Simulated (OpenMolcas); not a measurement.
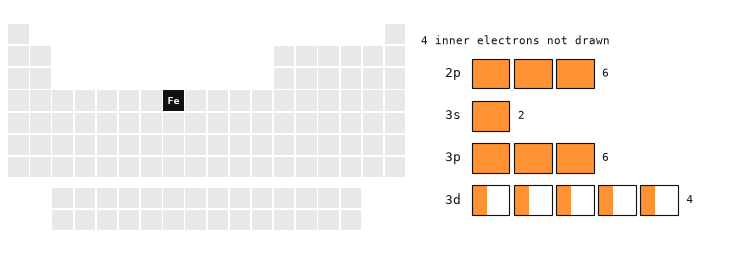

Figure 1. Left, the place of iron in the periodic table; right, the outer shells of the leading configuration of the lowest level: a box for each of the 2l + 1 orbitals, shaded by the share of the shell that is filled, with the electron count at the right.

**Fe⁴⁺: multiconfigurational calculation (part 1 of 2)**

System: Fe⁴⁺, among 5 point charges of −2 e at 1.88 Å, square pyramid (C4v), axial distortion 1.12, whose field is part of the energies.
Method: state-averaged CASSCF, active space 4 electrons in the shell 3d, basis ANO-RCC-VTZP, DKH2 scalar Hamiltonian, spin-orbit coupling by RASSI with atomic mean-field integrals (OpenMolcas).

## Input
```
&GATEWAY
Coord
1

Fe 0.0 0.0 0.0
Basis=ANO-RCC-VTZP
Group=NoSym
NoMove
AngMom=0.0 0.0 0.0
AMFI
XField
5 Angstrom 0
1.880000 0.000000 0.000000 -2.000000
0.000000 1.880000 0.000000 -2.000000
-1.880000 0.000000 0.000000 -2.000000
0.000000 -1.880000 0.000000 -2.000000
0.000000 0.000000 2.105600 -2.000000
&SEWARD
&RASSCF
FileOrb=start.orb
Symmetry=1
Spin=5
nActEl=4 0 0
Inactive=9
Ras2=5
CIRoot=5 5 1
SDav=5
CIMx=300
Iter=120 100
PrWF=0.3
OrbListing=Nothing
MaxOrb=0
>>> COPY $Project.JobIph JOB001
&RASSCF
FileOrb=start.orb
Symmetry=1
Spin=3
nActEl=4 0 0
Inactive=9
Ras2=5
CIRoot=45 45 1
SDav=45
CIMx=300
Iter=120 100
PrWF=0.3
OrbListing=Nothing
MaxOrb=0
>>> COPY $Project.JobIph JOB002
&RASSCF
FileOrb=start.orb
Symmetry=1
Spin=1
nActEl=4 0 0
Inactive=9
Ras2=5
CIRoot=50 50 1
SDav=50
CIMx=300
Iter=120 100
PrWF=0.3
OrbListing=Nothing
MaxOrb=0
>>> COPY $Project.JobIph JOB003
&RASSI
NrOfJobIphs=3 5 45 50
1 2 3 4 5
1 2 3 4 5 6 7 8 9 10 11 12 13 14 15 16 17 18 19 20 21 22 23 24 25 26 27
28 29 30 31 32 33 34 35 36 37 38 39 40 41 42 43 44 45
1 2 3 4 5 6 7 8 9 10 11 12 13 14 15 16 17 18 19 20 21 22 23 24 25 26 27
28 29 30 31 32 33 34 35 36 37 38 39 40 41 42 43 44 45 46 47 48 49 50
IphNames
JOB001
JOB002
JOB003
EJob
SpinOrbit
DIPRint=1.0
SOCoupling=1000.0
Subsets=2
Property=9
'ANGMOM' 1 'ANGMOM' 2 'ANGMOM' 3 'MLTPL  1' 1 'MLTPL  1' 2 'MLTPL  1' 3
'AMFI' 1 'AMFI' 2 'AMFI' 3
SOProperty=3
'ANGMOM' 1 'ANGMOM' 2 'ANGMOM' 3
```

The file start.orb holds starting orbitals from an earlier step. A driver script formed the levels outside the program, from RASSI's spin-orbit matrix and the active-space energies, averaged over the components of each term or state.

Hardware: 1 CPU thread, shared host.

Command:
```bash
OMP_NUM_THREADS=1 MOLCAS_MEM=1689 MOLCAS_PROJECT=a pymolcas a.inp > a.log  # once for each step of the input, in one work folder
```

## Log (extracts)
```
--- SEWARD ---
Basis set label: FE.ANO-RCC...6S5P3D2F1G.

      Electronic valence basis set:
      ------------------
      Associated Effective Charge  26.000000 au
      Associated Actual Charge     26.000000 au
      Nuclear Model: Point charge

      Shell  nPrim  nBasis  Cartesian Spherical Contaminant
         s      21       6        X
         p      15       5        X
         d      10       3                 X
         f       6       2                 X
         g       4       1                 X
                  Relativistic Douglas-Kroll-Hess integrals:
                    - DKH order of Hamiltonian: 2
                    - DKH order of Properties : 0
                  Atomic mean-field integrals
--- RASSCF ---
Wave function specifications:
      -----------------------------

      Number of closed shell electrons          18
      Number of electrons in active shells       4
      Max number of holes in RAS1 space          0
      Max nr of electrons in RAS3 space          0
      Number of inactive orbitals                9
      Number of active orbitals                  5
      Number of secondary orbitals              45
      Spin quantum number                      2.0
      State symmetry                             1
Orbital specifications:
      -----------------------

      Symmetry species                           1
                                                 a
      Frozen orbitals                            0
      Inactive orbitals                          9
      Active orbitals                            5
      RAS1 orbitals                              0
      RAS2 orbitals                              5
      RAS3 orbitals                              0
      Secondary orbitals                        45
      Deleted orbitals                           0
      Number of basis functions                 59
      Number of CSFs                             5
      Number of root(s) required                 5
      Iter CI   SX   CI       RASSCF       Energy    max ROT     max BLB   max BLB  Level Ln srch  Step   QN
          iter iter root      energy       change     param      element    value   shift minimum  type update
 Nr of preliminary CI iterations:   1
      Total energies have been shifted. Add                -1000.00 au
        1   1   12    0  -277.93205050    0.00E+00   2.35E-01*   7  21 1 -6.63E-01*  0.05   0.00    SX    NO
        2   1   13    0  -278.49872465   -5.67E-01*  3.64E-02    9  23 1  2.62E-01*  0.46   0.00    SX    NO
        3   1   11    0  -278.52900620   -3.03E-02* -1.16E-02    7  21 1 -4.37E-02*  0.34   0.00    SX    NO
        4   1   11    0  -278.53101906   -2.01E-03* -3.16E-03    9  23 1  2.17E-02*  0.38   0.00    SX    NO
        5   1    9    0  -278.53123109   -2.12E-04*  8.23E-04    7  21 1 -5.53E-03*  0.37   0.76    QN   YES
        6   1    8    0  -278.53125517   -2.41E-05*  5.02E-05    9  23 1  2.33E-04*  0.37   1.01    QN   YES
        7   1    7    0  -278.53125524   -6.71E-08*  1.89E-05    9  23 1  6.37E-05   0.37   1.29    QN   YES
        8   1    4    0  -278.53125524   -4.24E-09  -1.82E-06    9  12 1  6.26E-06   0.37   1.01    QN   YES
      Convergence after  8 iterations
        9   1    4    0  -278.53125524   -1.30E-11  -1.82E-06    9  12 1  1.20E-06   0.37   1.01    QN   YES
      Natural orbitals and occupation numbers for root  1
      sym 1:  -0.000000   1.000000   1.000000   1.000000   1.000000
      Natural orbitals and occupation numbers for root  2
      sym 1:  -0.000000   1.000000   1.000000   1.000000   1.000000
      Natural orbitals and occupation numbers for root  3
      sym 1:   1.000000   1.000000   1.000000   0.000000   1.000000
::    RASSCF root number  1 Total energy:  -1278.55472132
::    RASSCF root number  2 Total energy:  -1278.54217156
::    RASSCF root number  3 Total energy:  -1278.52049114
::    RASSCF root number  4 Total energy:  -1278.52049114
::    RASSCF root number  5 Total energy:  -1278.51840106
--- RASSCF ---
Wave function specifications:
      -----------------------------

      Number of closed shell electrons          18
      Number of electrons in active shells       4
      Max number of holes in RAS1 space          0
      Max nr of electrons in RAS3 space          0
      Number of inactive orbitals                9
      Number of active orbitals                  5
      Number of secondary orbitals              45
      Spin quantum number                      1.0
      State symmetry                             1
Orbital specifications:
      -----------------------

      Symmetry species                           1
                                                 a
      Frozen orbitals                            0
      Inactive orbitals                          9
      Active orbitals                            5
      RAS1 orbitals                              0
      RAS2 orbitals                              5
      RAS3 orbitals                              0
      Secondary orbitals                        45
      Deleted orbitals                           0
      Number of basis functions                 59
      Number of CSFs                            45
      Number of root(s) required                45
      Iter CI   SX   CI       RASSCF       Energy    max ROT     max BLB   max BLB  Level Ln srch  Step   QN
          iter iter root      energy       change     param      element    value   shift minimum  type update
 Nr of preliminary CI iterations:   1
      Total energies have been shifted. Add                -1000.00 au
        1   1   11    0  -278.34478091    0.00E+00  -1.05E-02   12  29 1 -1.68E-02*  0.36   0.00    SX    NO
        2   1   10    0  -278.34583391   -1.05E-03*  1.21E-03    7  23 1 -1.46E-02*  0.34   0.00    SX    NO
        3   1    9    0  -278.34590652   -7.26E-05* -7.35E-04    7  23 1  1.89E-03*  0.34   0.00    SX    NO
        4   1    8    0  -278.34591335   -6.83E-06* -1.58E-04    8  21 1 -1.30E-03*  0.34   0.00    SX    NO
        5   1    7    0  -278.34591408   -7.26E-07* -5.63E-05    7  23 1  3.10E-04*  0.34   0.76    QN   YES
        6   1    5    0  -278.34591417   -9.25E-08* -4.17E-06    8  21 1 -1.59E-05   0.34   1.02    QN   YES
        7   1    4    0  -278.34591417   -4.16E-10  -7.92E-07    9  22 1 -4.08E-06   0.34   1.22    QN   YES
      Convergence after  7 iterations
        8   1    4    0  -278.34591417   -1.82E-11  -7.92E-07    7  12 1 -1.36E-07   0.34   1.22    QN   YES
      Natural orbitals and occupation numbers for root  1
      sym 1:   0.965279   0.079088   1.033354   0.957000   0.965279
      Natural orbitals and occupation numbers for root  2
      sym 1:   0.913155   1.011155   0.092380   0.734404   1.248905
      Natural orbitals and occupation numbers for root  3
      sym 1:   1.248905   1.011155   0.092380   0.734404   0.913155
::    RASSCF root number  1 Total energy:  -1278.42634794
::    RASSCF root number  2 Total energy:  -1278.42595180
::    RASSCF root number  3 Total energy:  -1278.42595180
::    RASSCF root number  4 Total energy:  -1278.42413053
::    RASSCF root number  5 Total energy:  -1278.41730813
::    RASSCF root number  6 Total energy:  -1278.41536036
::    RASSCF root number  7 Total energy:  -1278.41536036
::    RASSCF root number  8 Total energy:  -1278.41446015
::    RASSCF root number  9 Total energy:  -1278.41228817
::    RASSCF root number 10 Total energy:  -1278.40551731
::    RASSCF root number 11 Total energy:  -1278.40551731
::    RASSCF root number 12 Total energy:  -1278.40330786
::    RASSCF root number 13 Total energy:  -1278.40072867
::    RASSCF root number 14 Total energy:  -1278.40072867
::    RASSCF root number 15 Total energy:  -1278.39888514
::    RASSCF root number 16 Total energy:  -1278.39730830
::    RASSCF root number 17 Total energy:  -1278.39585748
::    RASSCF root number 18 Total energy:  -1278.39585748
::    RASSCF root number 19 Total energy:  -1278.38787333
::    RASSCF root number 20 Total energy:  -1278.38435095
::    RASSCF root number 21 Total energy:  -1278.38435095
::    RASSCF root number 22 Total energy:  -1278.38375567
::    RASSCF root number 23 Total energy:  -1278.38083240
::    RASSCF root number 24 Total energy:  -1278.38083240
::    RASSCF root number 25 Total energy:  -1278.38005515
::    RASSCF root number 26 Total energy:  -1278.37604980
::    RASSCF root number 27 Total energy:  -1278.37237466
::    RASSCF root number 28 Total energy:  -1278.37165682
::    RASSCF root number 29 Total energy:  -1278.36698737
::    RASSCF root number 30 Total energy:  -1278.36698737
--- RASSCF ---
Wave function specifications:
      -----------------------------

      Number of closed shell electrons          18
      Number of electrons in active shells       4
      Max number of holes in RAS1 space          0
      Max nr of electrons in RAS3 space          0
      Number of inactive orbitals                9
      Number of active orbitals                  5
      Number of secondary orbitals              45
      Spin quantum number                      0.0
      State symmetry                             1
Orbital specifications:
      -----------------------

      Symmetry species                           1
                                                 a
      Frozen orbitals                            0
      Inactive orbitals                          9
      Active orbitals                            5
      RAS1 orbitals                              0
      RAS2 orbitals                              5
      RAS3 orbitals                              0
      Secondary orbitals                        45
      Deleted orbitals                           0
      Number of basis functions                 59
      Number of CSFs                            50
      Number of root(s) required                50
      Iter CI   SX   CI       RASSCF       Energy    max ROT     max BLB   max BLB  Level Ln srch  Step   QN
          iter iter root      energy       change     param      element    value   shift minimum  type update
 Nr of preliminary CI iterations:   1
      Total energies have been shifted. Add                -1000.00 au
        1   1   11    0  -278.25380865    0.00E+00   4.85E-03   14  30 1  7.74E-03*  0.34   0.00    SX    NO
        2   1    9    0  -278.25406946   -2.61E-04*  6.10E-04    7  23 1 -7.33E-03*  0.33   0.00    SX    NO
        3   1    9    0  -278.25408798   -1.85E-05*  3.33E-04    7  23 1  1.04E-03*  0.33   0.00    SX    NO
        4   1    7    0  -278.25408981   -1.83E-06*  8.23E-05    7  23 1 -6.79E-04*  0.33   0.00    SX    NO
        5   1    7    0  -278.25409001   -2.06E-07* -2.65E-05    7  23 1  1.73E-04*  0.33   0.75    QN   YES
        6   1    4    0  -278.25409004   -2.78E-08* -1.48E-06    7  23 1 -7.56E-06   0.33   1.01    QN   YES
        7   1    3    0  -278.25409004   -9.53E-11  -3.92E-07    7  23 1 -1.88E-06   0.33   1.22    QN   YES
      Convergence after  7 iterations
        8   1    3    0  -278.25409004   -2.73E-12  -3.92E-07    7  20 1 -9.24E-08   0.33   1.22    QN   YES
      Natural orbitals and occupation numbers for root  1
      sym 1:   1.211652   0.748733   0.662989   0.164974   1.211652
      Natural orbitals and occupation numbers for root  2
      sym 1:   1.267491   1.021635   0.654605   0.095550   0.960719
      Natural orbitals and occupation numbers for root  3
      sym 1:   0.960719   0.654605   1.021635   0.095550   1.267491
::    RASSCF root number  1 Total energy:  -1278.36962471
::    RASSCF root number  2 Total energy:  -1278.36890702
::    RASSCF root number  3 Total energy:  -1278.36890702
::    RASSCF root number  4 Total energy:  -1278.36794715
::    RASSCF root number  5 Total energy:  -1278.35588259
::    RASSCF root number  6 Total energy:  -1278.35588259
::    RASSCF root number  7 Total energy:  -1278.35567164
::    RASSCF root number  8 Total energy:  -1278.35382936
::    RASSCF root number  9 Total energy:  -1278.35325287
::    RASSCF root number 10 Total energy:  -1278.34898356
::    RASSCF root number 11 Total energy:  -1278.34795240
::    RASSCF root number 12 Total energy:  -1278.34795240
::    RASSCF root number 13 Total energy:  -1278.34529660
::    RASSCF root number 14 Total energy:  -1278.34006755
::    RASSCF root number 15 Total energy:  -1278.34006755
::    RASSCF root number 16 Total energy:  -1278.33980705
::    RASSCF root number 17 Total energy:  -1278.33695677
::    RASSCF root number 18 Total energy:  -1278.33661554
::    RASSCF root number 19 Total energy:  -1278.33449001
::    RASSCF root number 20 Total energy:  -1278.33368168
::    RASSCF root number 21 Total energy:  -1278.33085090
::    RASSCF root number 22 Total energy:  -1278.33085090
::    RASSCF root number 23 Total energy:  -1278.31133695
::    RASSCF root number 24 Total energy:  -1278.29626241
::    RASSCF root number 25 Total energy:  -1278.29626241
::    RASSCF root number 26 Total energy:  -1278.29585428
::    RASSCF root number 27 Total energy:  -1278.29509025
::    RASSCF root number 28 Total energy:  -1278.29156788
::    RASSCF root number 29 Total energy:  -1278.27242655
::    RASSCF root number 30 Total energy:  -1278.26646161
```

(Continued in part 2.) Outcome of the run: converged.

The OpenMolcas run behind this took 25 s on one thread (processor not recorded).
